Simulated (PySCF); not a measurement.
# ClF (chlorine monofluoride) at r2SCAN/cc-pVTZ

What is the energy change on altering one bond length of ClF (chlorine monofluoride) at r2SCAN/cc-pVTZ? Input form: a Python script.

The results are computed with PySCF 2.14.0.

2 further runs of the same task are left out: 2 set aside as unsound or not needed.

**The experiment to reproduce.**

From NIST CCCBDB, for the gas: dipole moment 0.88 D.

The results are compared with them further down.

## Step 1: The system as given

ClF has 2 atoms, charge 0, and is taken as a singlet. SMILES: `FCl`. Geometry: relaxed at PBE0-D4/def2-TZVP.

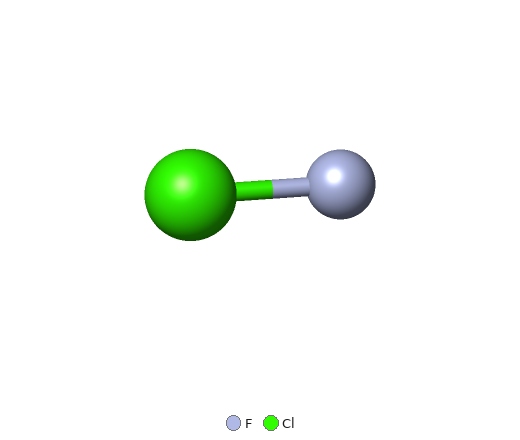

Viewed from a chosen angle; fluorine light blue, chlorine green.

## Step 2: The energy at r2SCAN/cc-pVTZ

File calc.py:

```python
# chlorine monofluoride
from pyscf import gto, dft

mol = gto.Mole()
mol.atom = '''
F      0.000000     0.000000     0.059130
Cl     0.000000     0.000000     3.119862
'''
mol.charge = 0
mol.basis = 'cc-pvtz'
mol.unit = 'bohr'
mol.max_memory = 1860
mol.verbose = 3
mol.build()

mf = dft.RKS(mol, xc='r2scan')
mf.grids.level = 5
mf.conv_tol = 1e-10
mf.kernel()
if not mf.converged:
    mf = mf.newton().run(mf.mo_coeff, mf.mo_occ)

etot = mf.e_tot
print('Final energy', etot)
```

Run with:

```
$ OMP_NUM_THREADS=1 python calc.py
```

Output:

```text
converged SCF energy = -559.941019656227
Final energy -559.9410196562267
```

Wall time 6.3 s (1 thread of Arm Neoverse V2, shared host); peak memory 0.33 GiB.

## Step 3: The distorted shape, same level

File calc.py:

```python
from pyscf import gto, dft

mol = gto.Mole()
mol.atom = 'F -0.000000 -0.000000 -0.454640; Cl 0.000000 0.000000 1.650960'
mol.basis = 'cc-pvtz'
mol.verbose = 4
mol.max_memory = 1860
mol.build()

myscf = dft.RKS(mol)
myscf.xc = 'r2scan'
myscf.grids.level = 5
myscf.conv_tol = 1e-10
myscf.kernel()
if not myscf.converged:
    myscf = myscf.newton().run(myscf.mo_coeff, myscf.mo_occ)

etot = myscf.e_tot
print('Final energy', etot)
```

Run with:

```
$ OMP_NUM_THREADS=1 python calc.py
```

Output:

```text
PySCF version 2.14.0

[INPUT] num. atoms = 2
[INPUT] num. electrons = 26
[INPUT] charge = 0
[INPUT] spin (= nelec alpha-beta = 2S) = 0
[INPUT] symmetry False subgroup None
[INPUT] Mole.unit = angstrom
[INPUT] Symbol           X                Y                Z      unit          X                Y                Z       unit  Magmom
[INPUT]  1 F      0.000000000000   0.000000000000  -0.454640000000 AA    0.000000000000   0.000000000000  -0.859145085272 Bohr   0.0
[INPUT]  2 Cl     0.000000000000   0.000000000000   1.650960000000 AA    0.000000000000   0.000000000000   3.119862242612 Bohr   0.0

nuclear repulsion = 38.4518015153685
number of shells = 18
number of NR pGTOs = 101
number of NR cGTOs = 64
basis = cc-pvtz
ecp = {}

******** <class 'pyscf.dft.rks.RKS'> ********
method = RKS
initial guess = minao
damping factor = 0
level_shift factor = 0
DIIS = <class 'pyscf.scf.diis.CDIIS'>
diis_start_cycle = 1
diis_space = 8
diis_damp = 0
SCF conv_tol = 1e-10
SCF conv_tol_grad = None
SCF max_cycles = 50
direct_scf = True
direct_scf_tol = 1e-13
XC library pyscf.dft.libxc version 7.0.0
    S. Lehtola, C. Steigemann, M. J.T. Oliveira, and M. A.L. Marques.,  SoftwareX 7, 1–5 (2018)
XC functionals = r2scan
    J. W. Furness, A. D. Kaplan, J. Ning, J. P. Perdew, and J. Sun.,  J. Phys. Chem. Lett. 11, 8208-8215 (2020)
    J. W. Furness, A. D. Kaplan, J. Ning, J. P. Perdew, and J. Sun.,  J. Phys. Chem. Lett. 11, 9248-9248 (2020)
    J. W. Furness, A. D. Kaplan, J. Ning, J. P. Perdew, and J. Sun.,  J. Phys. Chem. Lett. 11, 8208-8215 (2020)
    J. W. Furness, A. D. Kaplan, J. Ning, J. P. Perdew, and J. Sun.,  J. Phys. Chem. Lett. 11, 9248-9248 (2020)
radial grids:
    Treutler-Ahlrichs [JCP 102, 346 (1995); DOI:10.1063/1.469408] (M4) radial grids

becke partition: Becke, JCP 88, 2547 (1988); DOI:10.1063/1.454033
pruning grids: <function nwchem_prune>
grids dens level: 5
symmetrized grids: False
atomic radii adjust function: <function treutler_atomic_radii_adjust>
small_rho_cutoff = 0
Set gradient conv threshold to 1e-05
Initial guess from minao.
tot grids = 86928
init E= -559.828813355429
  HOMO = -0.336544261589553  LUMO = -0.284537199645218  gap/eV = 1.41518
cycle= 1 E= -559.799813635185  delta_E= 0.029  |g|= 0.606  |ddm|= 1.01
  HOMO = -0.148442322155335  LUMO = -0.143106115520281  gap/eV = 0.14521
cycle= 2 E= -558.897770512102  delta_E= 0.902  |g|= 1.92  |ddm|=  1.3
  HOMO = -0.334702227166308  LUMO = -0.284342209410942  gap/eV = 1.37037
cycle= 3 E= -559.887279863869  delta_E= -0.99  |g|= 0.0727  |ddm|= 1.03
  HOMO = -0.336385756599785  LUMO = -0.28873956512944  gap/eV = 1.29652
cycle= 4 E= -559.888356762973  delta_E= -0.00108  |g|= 0.0163  |ddm|= 0.0341
  HOMO = -0.335459566489562  LUMO = -0.287903389310312  gap/eV = 1.29407
cycle= 5 E= -559.888412536054  delta_E= -5.58e-05  |g|= 0.00738  |ddm|= 0.0136
  HOMO = -0.335480216628906  LUMO = -0.287717531866319  gap/eV = 1.29969
cycle= 6 E= -559.888426554197  delta_E= -1.4e-05  |g|= 0.00318  |ddm|= 0.00554
  HOMO = -0.335607943581196  LUMO = -0.287886185310027  gap/eV = 1.29858
cycle= 7 E= -559.888428211035  delta_E= -1.66e-06  |g|= 0.00154  |ddm|= 0.000832
  HOMO = -0.335581555964963  LUMO = -0.287880085033613  gap/eV = 1.29802
cycle= 8 E= -559.888428729087  delta_E= -5.18e-07  |g|= 0.000512  |ddm|= 0.000567
  HOMO = -0.335589509147765  LUMO = -0.287895407665747  gap/eV = 1.29782
cycle= 9 E= -559.888428787992  delta_E= -5.89e-08  |g|= 4.13e-05  |ddm|= 0.000235
  HOMO = -0.335587979008605  LUMO = -0.287894794727444  gap/eV = 1.29780
cycle= 10 E= -559.888428788395  delta_E= -4.03e-10  |g|= 1.83e-06  |ddm|= 2.08e-05
  HOMO = -0.335587809130251  LUMO = -0.287894644754097  gap/eV = 1.29780
cycle= 11 E= -559.888428788396  delta_E= -1.02e-12  |g|= 2.39e-07  |ddm|= 1e-06
  HOMO = -0.335587824396307  LUMO = -0.28789468781982  gap/eV = 1.29780
Extra cycle  E= -559.888428788395  delta_E= 7.96e-13  |g|= 1.2e-06  |ddm|= 6.98e-07
converged SCF energy = -559.888428788395
Final energy -559.8884287883951
```

It took 7.2 s on 1 thread of Arm Neoverse V2, shared host; peak memory 0.33 GiB.

## Step 4: Results

At r2SCAN/cc-pVTZ:

```
                                                          quantity          value
                                         first shape: total energy  -559.94102 Eh
                                        first shape: dipole moment         0.79 D
                                          first shape: HOMO energy       -8.07 eV
                                          first shape: LUMO energy       -3.97 eV
                                        first shape: HOMO–LUMO gap        4.10 eV
                                     distorted shape: total energy  -559.88843 Eh
                                    distorted shape: dipole moment         1.62 D
                                      distorted shape: HOMO energy       -9.13 eV
                                      distorted shape: LUMO energy       -7.83 eV
                                    distorted shape: HOMO–LUMO gap        1.30 eV
energy change with the F1–Cl2 bond stretched from 1.620 to 2.106 Å       1.431 eV
```

In words: With the F1–Cl2 bond stretched from 1.620 to 2.106 Å the energy rises by 1.43 eV (138 kJ/mol). The first shape isn't relaxed at this level, so the change isn't measured from a minimum. The measured dipole moment is 0.88 D (NIST CCCBDB); the computed value is 0.09 D (11 %) too low.
